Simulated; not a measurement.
**Geometry relaxation of Si16S (part 1 of 3)**

System: Si16S (slab, 17 atoms in the cell).
Method: DFT PBE, scalar-relativistic, plane waves, PAW, PAW set soft_1, spin-polarised.

The structure derives from an entry of the Crystallography Open Database. The input holds or restrains some coordinates. Figures and captions count atoms from 1; the log counts them from 0 in places.

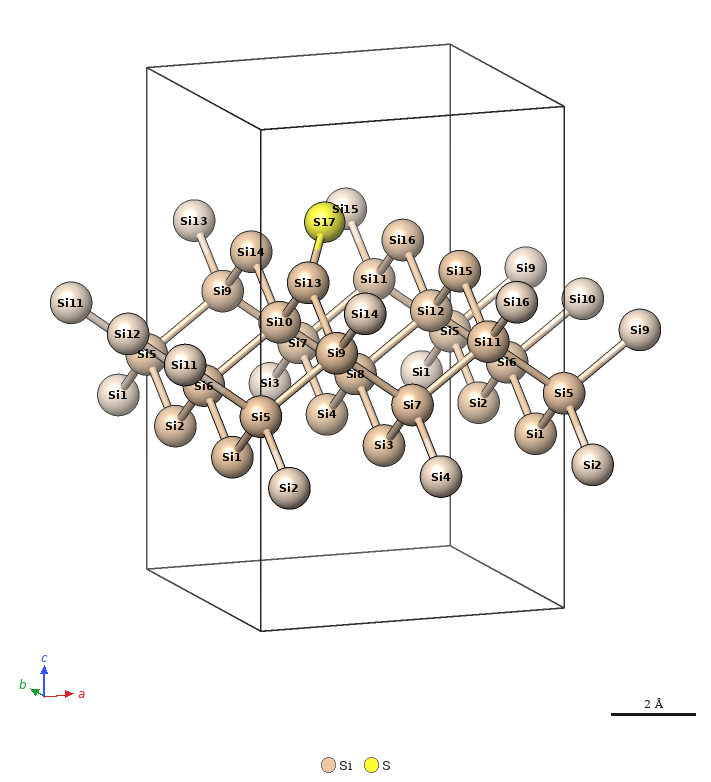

Figure 1. The starting structure (ball-and-stick view of the cell of the calculation, with the vacuum cut short, seen slightly off an axis; neighbours outside the cell are drawn fainter; atoms are numbered from 1 in the order of the input). Near neighbours in the crystal (not all of them lie inside the picture): Si has 2 Si at 2.35 to 2.37 Å; Si has 4 Si at 2.35 to 2.39 Å; Si has 1 S at 2.07 Å and 2 Si at 2.35 Å; S has 1 Si at 2.07 Å.

The input:
```yaml
crystal:
  lattice:
    - [7.7350714452, 0.0, 0.0]
    - [0.0, 7.7350714452, 0.0]
    - [0.0, 0.0, 19.6115149267]
  atoms:
    - { symbol: Si, position: [0.0, 0.25, 0.2039618059] }
    - { symbol: Si, position: [0.0, 0.75, 0.2039618059] }
    - { symbol: Si, position: [0.5, 0.25, 0.2039618059] }
    - { symbol: Si, position: [0.5, 0.75, 0.2039618059] }
    - { symbol: Si, position: [0.0, 0.0, 0.2736851482] }
    - { symbol: Si, position: [0.0, 0.5, 0.2736851482] }
    - { symbol: Si, position: [0.5, 0.0, 0.2736851482] }
    - { symbol: Si, position: [0.5, 0.5, 0.2736851482] }
    - { symbol: Si, position: [0.25, 0.0, 0.3452315363] }
    - { symbol: Si, position: [0.25, 0.5, 0.3452315363] }
    - { symbol: Si, position: [0.75, 0.0, 0.3452315363] }
    - { symbol: Si, position: [0.75, 0.5, 0.3452315363] }
    - { symbol: Si, position: [0.25, 0.25, 0.4136098082] }
    - { symbol: Si, position: [0.25, 0.75, 0.4136098082] }
    - { symbol: Si, position: [0.75, 0.25, 0.4136098082] }
    - { symbol: Si, position: [0.75, 0.75, 0.4136098082] }
    - { symbol: S, position: [0.375, 0.4375, 0.470940701], spin: 2.0 }
basis:
  ecutwfc: 420
kpoints:
  mp_grid: { grid: [4, 4, 1] }
hamiltonian:
  xc: pbe
  pseudopotentials: { kind: paw, paw: { folder: soft_1 } }
scf:
  occupations: { method: gaussian, width: 0.05 }
output:
  forces: true
  eigenvalues: true
  populations: true
magnetization:
  spin_polarized: true
relax:
  adjacent_minimum: "off"
  f_tol: 0.025
  max_steps: 16
  constraints:
    - { sites: [0, 1, 2, 3, 4, 5, 6, 7, 8, 9, 10, 11, 12, 13, 14, 15] }
    - { sites: [16], fix: xy }
efield:
  axis: 3
  dipole_correction: true
  ramp_width: 0.04
```

Hardware: 4 threads of Arm Neoverse V1, 24 GiB of memory available, shared host.

Launch command:
```bash
dft run input.yaml --threads 4 --pin off --max-ram 12288MiB --backend cpu --events-out ev --progress --plain --runs-dir out
```

Log:
```
Engine: dft, aarch64-unknown-linux-gnu
Pseudopotentials: kind: paw
Pseudopotential: Si, paw, valence charge 4, recommended cutoff 420 eV (normal), [file]
Pseudopotential: S, paw, valence charge 6, recommended cutoff 420 eV (normal), [file]
Functional definition: PBE
  parameter kappa = 0.804
  parameter beta = 0.06672455060314922
  exchange = pbe_x(kappa = kappa, mu = beta*pi^2/3)
  correlation = pbe_c(beta = beta)
Crystal: 17 atoms, lattice volume = 1173.383 Å³
Basis set: ecut = 420 eV, 22909 PW (Γ), exchange–correlation on 108×108×270 points (8 copies of the dense FFT grid, shifted against one another)
Bands: 53, of which v1, the nominal top of the filled ones, is band 35 counted from 1 (34 counted from 0)
Symmetry: 1 space group operations
k-points: 10 of 16 (time reversal used)
Non-local potential: Si, projectors of the file, l = 0: 2, l = 1: 2, l = 2: 1
Non-local potential: S, projectors of the file, l = 0: 2, l = 1: 2, l = 2: 1
PAW form: soft (Blöchl's): semilocal exchange-correlation on the pseudo side does not see the compensation charge
PAW one-centre angular grid: Si, 110 points (default); XC on 64 Gauss nodes
PAW one-centre angular grid: S, 110 points (default); XC on 64 Gauss nodes
Initial density: superposition of atomic densities (neutral atoms: chi_scale 0, normalization atom)
Starting moments: Σ|m| = 2 μB on 1 of 17 sites
Initial wavefunctions: pseudopotential atomic-orbital guess
Functional: x = pbe(κ = 0.804, μ = 0.2195149727645171), c = pbe(β = 0.06672455060314922)
SCF iter   1: F=—  HF=-11062.386121 eV  |F-HF|=—  |Δ(HF+E_count)|=         —  Δρ=1.32e-2 (↑1.22e-2 ↓1.32e-2)  dr2=9.55e0  dr2_m=4.54e-1  M=0.446 μB ∫|m|=0.783 μB  β_m=0.30  ethr=3.10e-3  p=0.000 e·Å  D=2.45e-9 V/Å  ΔV_dip=-0.00 eV  dr2_dipole=4.70e-2  V_vac-E_F(+/−)=6.08/6.08 eV  ⟨swp⟩=10.3  Hψ=6855  notcnv=0  defer=48
efield: sawtooth ramp at fractional position 0.8175 (placed from the atoms, in the widest stretch of the axis that holds none; the zero of the levels goes with the place), width 0.0400; the density the first Hamiltonian is built on has a dipole p = 0.000 e·Å; the dipole correction subtracts the counter field D = 2.45e-9 V/Å, which shifts the + side's vacuum level by -0.00 eV against the − side's; the planar-averaged density in the ramp window peaks in size at 1.8e-8 e/Å³
preconditioner: auto → LDOS  [metal: Δε(μ)=0.003 eV  Ē_g=6.923 eV  σ=0.050 eV  W_gap=0.04  n_scr=86 (ndim 8)  ℏωp=9.0 eV  f_vac=0.548  D(μ)=12.89/eV (n_scr^D=56)]
spin=Collinear: LDOS preconditioning applied to the charge; magnetization (m = ρ↑ − ρ↓) channel mixes plain (no charge-response kernel on spin).
SCF iter   2: F=—  HF=-11061.586664 eV  |F-HF|=—  |Δ(HF+E_count)|=   7.99e-1  Δρ=9.69e-3 (↑8.74e-3 ↓9.69e-3)  dr2=5.37e0  dr2_m=2.61e-1  M=0.426 μB ∫|m|=0.687 μB  β_m=0.30  ethr=3.10e-3  p=0.025 e·Å  D=3.89e-3 V/Å  ΔV_dip=-0.08 eV  dr2_dipole=1.11e-2  V_vac-E_F(+/−)=5.85/5.93 eV  ⟨swp⟩=1.4  Hψ=1228  notcnv=0  defer=84  κ⁻¹=1.0e0(r=1)
SCF iter   3: F=—  HF=-11060.619024 eV  |F-HF|=—  |Δ(HF+E_count)|=   9.68e-1  Δρ=4.43e-3 (↑4.15e-3 ↓4.43e-3)  dr2=4.83e-1  dr2_m=1.45e-1  M=0.460 μB ∫|m|=0.639 μB  β_m=0.30  ethr=3.10e-3  p=0.069 e·Å  D=1.07e-2 V/Å  ΔV_dip=-0.21 eV  dr2_dipole=6.11e-3  V_vac-E_F(+/−)=5.26/5.47 eV  ⟨swp⟩=3.2  Hψ=2004  notcnv=0  defer=84  κ⁻¹=4.6e-3(r=2)
SCF iter   4: F=—  HF=-11060.688090 eV  |F-HF|=—  |Δ(HF+E_count)|=   6.91e-2  Δρ=3.32e-3 (↑2.84e-3 ↓3.32e-3)  dr2=2.06e-1  dr2_m=8.73e-2  M=0.404 μB ∫|m|=0.561 μB  β_m=0.30  ethr=6.89e-4  p=0.038 e·Å  D=5.87e-3 V/Å  ΔV_dip=-0.12 eV  dr2_dipole=8.74e-5  V_vac-E_F(+/−)=5.32/5.43 eV  ⟨swp⟩=3.1  Hψ=2174  notcnv=0  defer=205  κ⁻¹=2.1e-3(r=3)
SCF iter   5: F=—  HF=-11060.706555 eV  |F-HF|=—  |Δ(HF+E_count)|=   1.85e-2  Δρ=2.49e-3 (↑2.16e-3 ↓2.49e-3)  dr2=6.15e-2  dr2_m=5.30e-2  M=0.356 μB ∫|m|=0.492 μB  β_m=0.30  ethr=2.94e-4  p=0.037 e·Å  D=5.74e-3 V/Å  ΔV_dip=-0.11 eV  dr2_dipole=4.20e-4  V_vac-E_F(+/−)=5.24/5.36 eV  ⟨swp⟩=2.1  Hψ=1366  notcnv=0  defer=205  κ⁻¹=5.1e-4(r=4)
SCF iter   6: F=—  HF=-11060.729166 eV  |F-HF|=—  |Δ(HF+E_count)|=   2.26e-2  Δρ=1.86e-3 (↑1.64e-3 ↓1.86e-3)  dr2=1.01e-2  dr2_m=3.23e-2  M=0.317 μB ∫|m|=0.436 μB  β_m=0.30  ethr=8.78e-5  p=0.030 e·Å  D=4.65e-3 V/Å  ΔV_dip=-0.09 eV  dr2_dipole=8.76e-6  V_vac-E_F(+/−)=5.21/5.31 eV  ⟨swp⟩=2.2  Hψ=1443  notcnv=0  defer=205  κ⁻¹=5.7e-5(r=5)
SCF iter   7: F=—  HF=-11060.744978 eV  |F-HF|=—  |Δ(HF+E_count)|=   1.58e-2  Δρ=1.43e-3 (↑1.31e-3 ↓1.43e-3)  dr2=2.20e-3  dr2_m=2.01e-2  M=0.282 μB ∫|m|=0.386 μB  β_m=0.61  ethr=1.44e-5  p=0.028 e·Å  D=4.26e-3 V/Å  ΔV_dip=-0.08 eV  dr2_dipole=5.48e-6  V_vac-E_F(+/−)=5.20/5.28 eV  ⟨swp⟩=2.2  Hψ=1710  notcnv=0  defer=205
Mixer restart at iter 7: flushing history
spin-set hold released at iteration 7 (site moments contracting): the magnetisation degrees of freedom join the quasi-Newton model from the next iteration; the mixer history was flushed
SCF iter   8: F=—  HF=-11060.764382 eV  |F-HF|=—  |Δ(HF+E_count)|=   1.94e-2  Δρ=8.85e-4 (↑7.51e-4 ↓8.85e-4)  dr2=1.92e-3  dr2_m=7.09e-3  M=0.220 μB ∫|m|=0.296 μB  β_m=0.53  ethr=3.14e-6  p=0.027 e·Å  D=4.14e-3 V/Å  ΔV_dip=-0.08 eV  dr2_dipole=2.52e-5  V_vac-E_F(+/−)=5.20/5.28 eV  ⟨swp⟩=2.2  Hψ=1563  notcnv=0  defer=205
density mixer auto → msr1: a metal under ldos (density of states about μ 0.98 of a free-electron gas's, 86 screened modes)
SCF iter   9: F=—  HF=-11060.774771 eV  |F-HF|=—  |Δ(HF+E_count)|=   1.04e-2  Δρ=1.54e-4 (↑1.48e-4 ↓1.54e-4)  dr2=4.46e-4  dr2_m=2.13e-4  M=0.118 μB ∫|m|=0.149 μB  β_m=0.76  ethr=2.75e-6  p=0.024 e·Å  D=3.69e-3 V/Å  ΔV_dip=-0.07 eV  dr2_dipole=3.15e-7  V_vac-E_F(+/−)=5.20/5.27 eV  ⟨swp⟩=3.1  Hψ=2126  notcnv=0  defer=205
SCF iter  10: F=—  HF=-11060.775263 eV  |F-HF|=—  |Δ(HF+E_count)|=   4.92e-4  Δρ=6.83e-5 (↑5.87e-5 ↓6.83e-5)  dr2=1.47e-4  dr2_m=3.33e-5  M=0.090 μB ∫|m|=0.106 μB  β_m=0.81  ethr=6.38e-7  p=0.023 e·Å  D=3.49e-3 V/Å  ΔV_dip=-0.07 eV  dr2_dipole=2.54e-8  V_vac-E_F(+/−)=5.20/5.27 eV  ⟨swp⟩=2.0  Hψ=1611  notcnv=0  defer=205
SCF iter  11: F=—  HF=-11060.775378 eV  |F-HF|=—  |Δ(HF+E_count)|=   1.14e-4  Δρ=3.54e-5 (↑3.23e-5 ↓3.54e-5)  dr2=1.51e-5  dr2_m=1.13e-5  M=0.072 μB ∫|m|=0.082 μB  β_m=0.90  ethr=2.10e-7  p=0.022 e·Å  D=3.38e-3 V/Å  ΔV_dip=-0.07 eV  dr2_dipole=7.11e-8  V_vac-E_F(+/−)=5.20/5.27 eV  ⟨swp⟩=2.0  Hψ=1572  notcnv=0  defer=205
SCF iter  12: F=—  HF=-11060.775438 eV  |F-HF|=—  |Δ(HF+E_count)|=   6.03e-5  Δρ=1.92e-5 (↑1.92e-5 ↓1.85e-5)  dr2=3.77e-6  dr2_m=3.54e-6  M=0.052 μB ∫|m|=0.059 μB  β_m=0.95  ethr=2.16e-8  p=0.022 e·Å  D=3.34e-3 V/Å  ΔV_dip=-0.07 eV  dr2_dipole=2.76e-7  V_vac-E_F(+/−)=5.20/5.27 eV  ⟨swp⟩=21.9  Hψ=8541  notcnv=0
SCF iter  13: F=—  HF=-11060.775460 eV  |F-HF|=—  |Δ(HF+E_count)|=   2.17e-5  Δρ=1.23e-5 (↑1.21e-5 ↓1.23e-5)  dr2=1.35e-6  dr2_m=1.49e-6  M=0.040 μB ∫|m|=0.044 μB  β_m=0.98  ethr=5.39e-9  p=0.022 e·Å  D=3.33e-3 V/Å  ΔV_dip=-0.07 eV  dr2_dipole=3.36e-8  V_vac-E_F(+/−)=5.20/5.27 eV  ⟨swp⟩=8.2  Hψ=4868  notcnv=0
SCF iter  14: F=—  HF=-11060.775471 eV  |F-HF|=—  |Δ(HF+E_count)|=   1.17e-5  Δρ=7.99e-6 (↑7.99e-6 ↓7.62e-6)  dr2=7.71e-7  dr2_m=5.74e-7  M=0.029 μB ∫|m|=0.032 μB  β_m=0.99  ethr=1.92e-9  p=0.022 e·Å  D=3.35e-3 V/Å  ΔV_dip=-0.07 eV  dr2_dipole=1.88e-9  V_vac-E_F(+/−)=5.20/5.27 eV  ⟨swp⟩=7.3  Hψ=4449  notcnv=0
SCF iter  15: F=—  HF=-11060.775477 eV  |F-HF|=—  |Δ(HF+E_count)|=   5.98e-6  Δρ=4.67e-6 (↑4.44e-6 ↓4.67e-6)  dr2=1.27e-7  dr2_m=2.09e-7  M=0.019 μB ∫|m|=0.021 μB  β_m=0.99  ethr=1.10e-9  p=0.022 e·Å  D=3.35e-3 V/Å  ΔV_dip=-0.07 eV  dr2_dipole=7.20e-9  V_vac-E_F(+/−)=5.20/5.27 eV  ⟨swp⟩=7.0  Hψ=4419  notcnv=0
SCF iter  16: F=—  HF=-11060.775479 eV  |F-HF|=—  |Δ(HF+E_count)|=   2.07e-6  Δρ=3.22e-6 (↑3.22e-6 ↓3.16e-6)  dr2=7.64e-8  dr2_m=1.02e-7  M=0.013 μB ∫|m|=0.014 μB  β_m=1.00  ethr=1.81e-10  p=0.022 e·Å  D=3.35e-3 V/Å  ΔV_dip=-0.07 eV  dr2_dipole=5.07e-9  V_vac-E_F(+/−)=5.20/5.27 eV  ⟨swp⟩=6.2  Hψ=4018  notcnv=0
SCF iter  17: F=—  HF=-11060.775480 eV  |F-HF|=—  |Δ(HF+E_count)|=   1.04e-6  Δρ=2.23e-6 (↑2.23e-6 ↓2.21e-6)  dr2=2.97e-8  dr2_m=5.03e-8  M=0.008 μB ∫|m|=0.009 μB  β_m=1.00  ethr=1.09e-10  p=0.022 e·Å  D=3.35e-3 V/Å  ΔV_dip=-0.07 eV  dr2_dipole=1.28e-11  V_vac-E_F(+/−)=5.20/5.27 eV  ⟨swp⟩=5.3  Hψ=3056  notcnv=0
SCF iter  18: F=—  HF=-11060.775481 eV  |F-HF|=—  |Δ(HF+E_count)|=   4.91e-7  Δρ=1.61e-6 (↑1.51e-6 ↓1.61e-6)  dr2=1.29e-8  dr2_m=2.50e-8  M=0.006 μB ∫|m|=0.007 μB  β_m=1.00  ethr=4.25e-11  p=0.022 e·Å  D=3.35e-3 V/Å  ΔV_dip=-0.07 eV  dr2_dipole=6.89e-10  V_vac-E_F(+/−)=5.20/5.27 eV  ⟨swp⟩=5.2  Hψ=3467  notcnv=0
SCF iter  19: F=—  HF=-11060.775481 eV  |F-HF|=—  |Δ(HF+E_count)|=   2.78e-7  Δρ=1.09e-6 (↑1.09e-6 ↓1.01e-6)  dr2=8.70e-9  dr2_m=1.11e-8  M=0.004 μB ∫|m|=0.004 μB  β_m=1.00  ethr=1.84e-11  p=0.022 e·Å  D=3.35e-3 V/Å  ΔV_dip=-0.07 eV  dr2_dipole=3.59e-11  V_vac-E_F(+/−)=5.20/5.27 eV  ⟨swp⟩=3.5  Hψ=2594  notcnv=0
SCF iter  20: F=-11060.775481 eV  HF=-11060.775481 eV  |F-HF|=9.66e-9  |Δ(HF+E_count)|=   1.73e-7  Δρ=5.48e-7 (↑5.43e-7 ↓5.48e-7)  dr2=2.50e-9  dr2_m=2.98e-9  M=0.001 μB ∫|m|=0.002 μB  ethr=1.24e-11  p=0.022 e·Å  D=3.35e-3 V/Å  ΔV_dip=-0.07 eV  dr2_dipole=5.41e-13  V_vac-E_F(+/−)=5.20/5.27 eV  ⟨swp⟩=5.2  Hψ=3214  notcnv=0
WARN: the starting moments were not kept: the SCF closed with an absolute magnetisation of 1.8e-3 μB, where they sum to 2 μB in size (1 site). That is at most 0.1 of that sum. Measured as dr2_m measures the in/out step, that magnetisation stands 7.6e-8 eV from none, at or under the dr2_threshold of 1.6e-5 eV: it is no larger than a step whose dr2_m would equal this threshold. The system may hold no moment; this SCF shows only that its start led to no more than that. To try another start: raise the starting moments (crystal.atoms[].spin, magnetization.per_species, magnetization.initial_magnetization, or on a non-collinear deck that types none of these the spinor_matrix: blocks that start its atoms; where the total moment is fixed, keep their sum and leave initial_magnetization as it is; typed ones take the place of any that the run laid by itself, positive ones on a crystal's lanthanoids without a Hubbard term where scf.initial_density.shell_occupations: [] is typed) or, if the notice of its spin-set hold's release reads "site moments contracting" or "site moments show no strong build", lengthen the hold (scf.mixing.spin_hold: { on: { confirm: 4 } }). Each may lead to a state that holds a moment. A second SCF, from the converged charge density, with the starting moments and any scf.initial_density.shell_occupations laid on it anew, would have followed, and was not run: the deck does not ask for one (magnetization.retry_lost_moments is false, the default). To let it run, set magnetization.retry_lost_moments: true and run the deck again, where that key's refused combinations let it; where memory then withholds it, that run's warning says so.
SCF 1 converged in 20 iterations: F = -11060.775481 eV  dr2 = 2.50e-9
  greatest PAW one-centre occupation: 0.874 electrons in one spin orbital (limit 2), on the S atom at site 16 (counted from 0), in its partial waves of l = 0
relax step   1: F+E_penalty+E_count = -11060.77548144 eV  Δ(F+E_penalty+E_count) = +0.000e0 eV  max|allowed force component| = 6.271e-1 eV/Å  Δτ_max = 0.0000 Å  (20 SCF iters, dr2 threshold 1.56e-5 eV, accepted)
Initial density: handed on by an earlier stage of this run
Starting moments: Σ|m| = 2 μB on 1 of 17 sites; this step starts from the density that it was given
Initial wavefunctions: those handed on with the density
iter 1 solved again at ethr=3.02e-5 eV; its pass at ethr=3.10e-3 eV (dr2=2.11e-2 eV) is discarded
```

Timing: the PBE relaxation behind this (17 atoms in its input) took 3 min of wall time on 4 threads of Arm Neoverse V1. The machine was shared with other jobs. The program was a development build.
